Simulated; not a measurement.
# TaN: single-point calculation

The run: single-point calculation of TaN (2 atoms in the cell). Method and program: DFT, PBEsol, paw_fr, spin-orbit coupling.

The structure derives from an entry of the Crystallography Open Database. Figures and captions count atoms from 1; the log counts them from 0 in places.

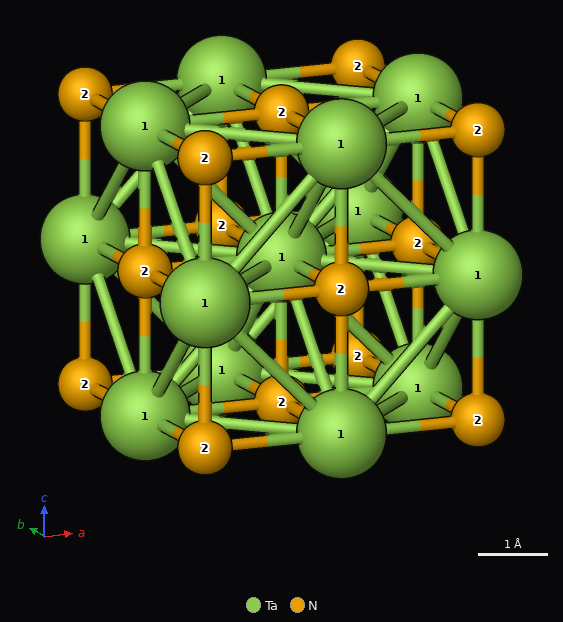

Figure 1. The structure (ball-and-stick view of the cell 4 times as large as that of the calculation, set on its symmetry axes, seen slightly off an axis; atoms are numbered from 1 in the order of the input).

## Input
```yaml
crystal:
  lattice:
    - [0.0, 2.1603515363, 2.1603515363]
    - [2.1603515363, 0.0, 2.1603515363]
    - [2.1603515363, 2.1603515363, 0.0]
  atoms:
    - { symbol: Ta, position: [0.5, 0.5, 0.5] }
    - { symbol: "N", position: [0.0, 0.0, 0.0] }
basis:
  ecutwfc: 420
kpoints:
  mp_grid: { grid: [16, 16, 16] }
hamiltonian:
  xc: pbesol
  pseudopotentials: { kind: paw_fr }
scf:
  occupations: { method: fermi_dirac, width: 0.15 }
output:
  forces: true
  eigenvalues: true
  stress: true
magnetization:
  noncollinear: true
  spin_orbit: true
```

Run on 1 thread of Intel Xeon @ 2.50GHz (Skylake/Cascade Lake), 32 GiB of memory available, shared host.

Command:
```bash
dft run input.yaml --threads 1 --pin off --max-ram 3072MiB --backend cpu --events-out ev --progress --plain --runs-dir out
```

## The program's output
```
Engine: dft, x86_64-unknown-linux-gnu
Pseudopotentials: kind: paw_fr
Pseudopotential: Ta, paw_fr, valence charge 13, recommended cutoff 420 eV (normal), Ta.paw#standard-fr
Pseudopotential: N, paw_fr, valence charge 5, recommended cutoff 420 eV (normal), N.paw#standard-fr
Functional definition: PBEsol
  exchange = pbesol_x
  correlation = pbesol_c
non-collinear run that drives no moment, with spin-orbit: no starting moment large enough to seed its density (crystal.atoms[].spin), no starting occupations that ask for one, no magnetisation constraint and no magnetic field, so the semilocal B_xc is pinned to zero
Crystal: 2 atoms, lattice volume = 20.165 Å³
Basis set: ecut = 420 eV, 411 PW (Γ), exchange–correlation on 48×48×48 points (8 copies of the dense FFT grid, shifted against one another)
Bands: 26, of which v1, the nominal top of the filled ones, is band 18 counted from 1 (17 counted from 0)
Symmetry: 48 space group operations + 48 with time reversal
Magnetic group: BNS 225.117 (UNI 1619), of the structure as read, at distance tolerance 2.7e-5 Å
k-points: 145 of 4096
Projection manifold: j_resolved (fully-relativistic pseudo-atomic orbitals)
Non-local potential: Ta, projectors of the file, l = 0: 3, l = 1: 4, l = 2: 4, l = 3: 2
Non-local potential: N, projectors of the file, l = 0: 2, l = 1: 4, l = 2: 2
PAW form: soft (Blöchl's): semilocal exchange-correlation on the pseudo side does not see the compensation charge
PAW frozen core: Ta, regenerated for the run's functional, and the local potential with it (the file was generated under x = pbe(κ = 0.804, μ = 0.2195149727645171), c = pbe(β = 0.06672455060314922))
PAW frozen core: N, regenerated for the run's functional, and the local potential with it (the file was generated under x = pbe(κ = 0.804, μ = 0.2195149727645171), c = pbe(β = 0.06672455060314922))
PAW one-centre angular grid: Ta, 590 points (default); XC on 64 Gauss nodes
PAW one-centre angular grid: N, 110 points (default); XC on 64 Gauss nodes
Initial density: superposition of atomic densities (chi_scale 0.1, normalization cell, long waves kept (reshape's long-wave potential 0.00 eV rms))
Initial wavefunctions: pseudopotential atomic-orbital guess
Functional: x = pbesol(κ = 0.804, μ = 0.12345679012345678), c = pbesol(β = 0.046)
SCF iter   1: F=—  HF=-10209.221000 eV  |F-HF|=—  |Δ(HF+E_count)|=         —  Δρ=5.12e-2  dr2=5.15e-1  dr2_m=0.00e0 (ungated)  ethr=3.10e-3  |M|=0.00e0 ∫|m|=0.00e0 μB  |m|>n=0.0e0 m-floor=0.0e0 τ_xc=0.0e0  β_m=0.30  ⟨swp⟩=6.1  Hψ=20954  notcnv=0  defer=366
automatic band count: the SCF goes on with 34 bands, as 26 were too few: the levels above may hold too much charge
preconditioner: auto → none  [metal: Δε(μ)=0.004 eV  Ē_g=16.480 eV  σ=0.150 eV  W_gap=0.01  n_scr=8 (ndim 8)  ℏωp=26.1 eV  f_vac=0.000  D(μ)=0.76/eV (n_scr^D=8)  sad-step TF]
SCF iter   2: F=—  HF=-10209.154852 eV  |F-HF|=—  |Δ(HF+E_count)|=   6.61e-2  Δρ=3.33e-2  dr2=1.64e-1  dr2_m=0.00e0 (ungated)  ethr=2.86e-3  |M|=0.00e0 ∫|m|=0.00e0 μB  |m|>n=0.0e0 m-floor=0.0e0 τ_xc=0.0e0  β_m=0.52  ⟨swp⟩=1.9  Hψ=3327  notcnv=0  defer=568
SCF iter   3: F=—  HF=-10209.146709 eV  |F-HF|=—  |Δ(HF+E_count)|=   8.14e-3  Δρ=9.44e-3  dr2=1.15e-2  dr2_m=0.00e0 (ungated)  ethr=9.13e-4  |M|=0.00e0 ∫|m|=0.00e0 μB  |m|>n=0.0e0 m-floor=0.0e0 τ_xc=0.0e0  β_m=0.58  ⟨swp⟩=1.2  Hψ=2183  notcnv=0  defer=640
SCF iter   4: F=—  HF=-10209.145732 eV  |F-HF|=—  |Δ(HF+E_count)|=   9.77e-4  Δρ=9.56e-4  dr2=6.86e-5  dr2_m=0.00e0 (ungated)  ethr=6.41e-5  |M|=0.00e0 ∫|m|=0.00e0 μB  |m|>n=0.0e0 m-floor=0.0e0 τ_xc=0.0e0  β_m=0.71  ⟨swp⟩=1.2  Hψ=2280  notcnv=0  defer=644
SCF iter   5: F=—  HF=-10209.145781 eV  |F-HF|=—  |Δ(HF+E_count)|=   4.92e-5  Δρ=2.12e-4  dr2=8.31e-6  dr2_m=0.00e0 (ungated)  ethr=3.81e-7  |M|=0.00e0 ∫|m|=0.00e0 μB  |m|>n=0.0e0 m-floor=0.0e0 τ_xc=0.0e0  β_m=0.66  ⟨swp⟩=2.1  Hψ=2978  notcnv=0  defer=646
SCF iter   6: F=-10209.145779 eV  HF=-10209.145779 eV  |F-HF|=2.59e-8  |Δ(HF+E_count)|=   1.85e-6  Δρ=3.62e-5  dr2=5.46e-8  dr2_m=0.00e0 (ungated)  ethr=5.56e-10  |M|=0.00e0 ∫|m|=0.00e0 μB  |m|>n=0.0e0 m-floor=0.0e0 τ_xc=0.0e0  ⟨swp⟩=8.6  Hψ=13815  notcnv=0
SCF 1 converged in 6 iterations: F = -10209.145779 eV  dr2 = 5.46e-8
  greatest PAW one-centre occupation: 1.000 electrons in one spin orbital (limit 2), on the Ta atom at site 0 (counted from 0), in its partial waves of l = 0
```

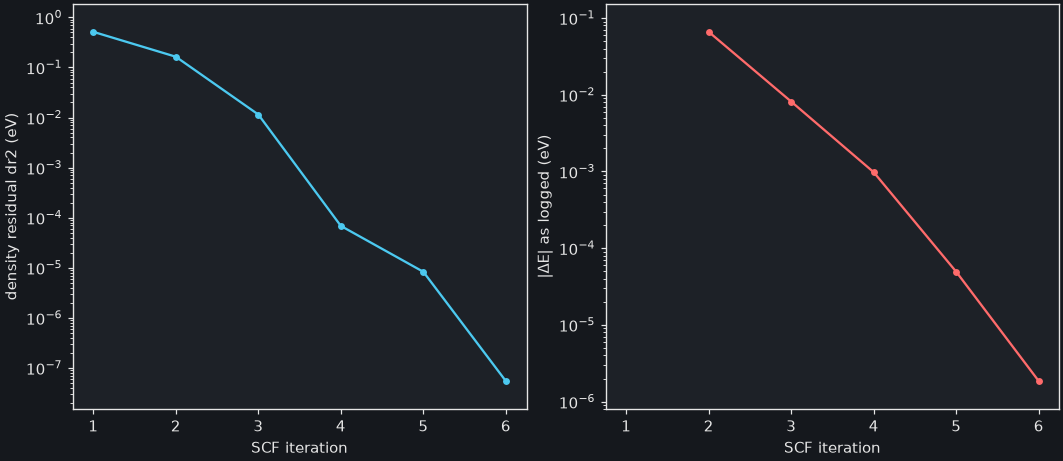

Figure 2. Convergence of the self-consistent field: density residual dr2 and size of the energy change against the SCF iteration. The residual falls at every step.

```
SCF converged after 6 iterations
Magnetization: |M| = 0.0000 μB,  M = (+0.0000, +0.0000, +0.0000) μB
Absolute magnetization: 0.0000 μB (∫|m|)
  site 0: m = (+0.0000, +0.0000, +0.0000) μB, |m| = 0.0000 μB  (R = 0.89 Å)
  site 1: m = (+0.0000, +0.0000, +0.0000) μB, |m| = 0.0000 μB  (R = 0.89 Å)
Free energy (F): -10209.145779 eV
Harris-Foulkes:  -10209.145779 eV  (|F-HF|=2.59e-8)
Internal energy: -10209.088091 eV  (E = F + TS)
E sigma→0 (E₀):  -10209.116935 eV
Entropy (-TS):   -0.057688 eV (-28.844 meV/atom)
Fermi energy:    22.785388 eV
--- Per-component energies (eV) ---
  E_band       = -28.548710
  E_kinetic    = 504.587207
  E_local      = -549.007055  (includes V_loc(G=0)·N_el)
  E_nonlocal   = 60.272059
  E_hartree    = 187.132732
  E_xc         = -279.021450
  E_vxc        = -283.349846  (∫ρ·V_xc dr)
  E_paw        = -8415.072741  (= ΣΔE_a)
  E_vpaw       = -135.317135  (= ΣTr[D̂ρ^β])
  E_aug_tail   = 0.000262  (compensation charges beyond the density's cutoff)
  E_ewald      = -1718.225581
  E_core_change = 0.246475  (= ΣΔE_core)
  E_smearing   = -0.057688  (= −TS)
  E_closure    = -0.000000  (closes the sum)
  Σ components = -10209.145779   (vs F -10209.145779, Δ=0.00e0)
--- Forces (eV/Å), atoms counted from 1 ---
  atom   1  Ta     0.00000000    -0.00000000    -0.00000000
  atom   2  N     -0.00000000     0.00000000    -0.00000000
  max |Σ_I F_I| component: 9.47e-30 eV/Å
--- Stress (GPa, compression-positive) ---
       14.823311       0.000000      -0.000000
        0.000000      14.823311      -0.000000
       -0.000000       0.000000      14.823311
  P = ⅓ Tr σ = 14.8233 GPa (148.233 kbar)
--- Band table (eV; the first three rows and the last of 145) ---
  k-point 0: bands = ["-46.3728", "-46.3728", "-19.1108", "-19.1108", "-10.2669", "-10.2669", "-10.2669", "-10.2669", "3.5775", "3.5775", "18.6897", "18.6897", "18.9181", "18.9181", "18.9181", "18.9181", "20.3917", "20.3917", "20.3917", "20.3917", "20.7641", "20.7641", "22.9145", "22.9145", "22.9145", "22.9145", "24.7951", "24.7951", "31.9324", "31.9324", "47.7788", "47.7788", "47.7788", "47.7788"]
  k-point 1: bands = ["-46.3700", "-46.3700", "-19.1202", "-19.1202", "-10.3069", "-10.3069", "-10.2714", "-10.2714", "3.6849", "3.6849", "18.2624", "18.2624", "18.4656", "18.4656", "18.5132", "18.5132", "20.6030", "20.6030", "20.6041", "20.6041", "20.9588", "20.9588", "23.3306", "23.3306", "23.3337", "23.3337", "25.0789", "25.0789", "32.2474", "32.2474", "45.8161", "45.8161", "47.1424", "47.1424"]
  k-point 2: bands = ["-46.3619", "-46.3619", "-19.1471", "-19.1471", "-10.4185", "-10.4185", "-10.2840", "-10.2840", "3.9941", "3.9941", "17.2248", "17.2248", "17.7034", "17.7034", "17.7205", "17.7205", "20.9737", "20.9737", "21.0353", "21.0353", "21.3359", "21.3359", "24.3410", "24.3410", "24.3564", "24.3564", "25.8098", "25.8098", "33.1251", "33.1251", "43.5348", "43.5348", "45.3625", "45.3625"]
  k-point 144: bands = ["-46.2733", "-46.2733", "-19.4258", "-19.4258", "-11.0432", "-11.0432", "-10.8483", "-10.8483", "5.6109", "5.6109", "15.0027", "15.0027", "15.4565", "15.4565", "16.1272", "16.1272", "22.5288", "22.5288", "22.6621", "22.6621", "26.5811", "26.5811", "27.5541", "27.5541", "27.7534", "27.7534", "33.4341", "33.4341", "34.8830", "34.8830", "35.4954", "35.4954", "38.7902", "38.7902"]
```

## Key numbers

| quantity | value |
| --- | --- |
| outcome | converged |
| space group (tolerance 0.01 Å) | Fm-3m (225) |
| electrons treated | 18 |
| free energy | −10209.1458 eV |
| Fermi energy | 22.785 eV |
| gap on the k-point mesh | none (metallic) |
| net moment of the cell | 0.00 μB |
| integrated absolute moment | 0.00 μB |
| pressure | 14.82 GPa |
| largest force (length of the vector) | under 0.001 eV/Å |
| wall time | 16 s |
| peak memory | 0.53 GiB |

## Notes

Settings chosen away from the usual ones: hamiltonian.pseudopotentials set to {"kind": "paw_fr"}; magnetization set to {"noncollinear": true, "spin_orbit": true}. Results for this metal are sensitive to the k-point mesh. The cell is under a pressure of 14.8 GPa at this level, so it is not at its equilibrium volume.
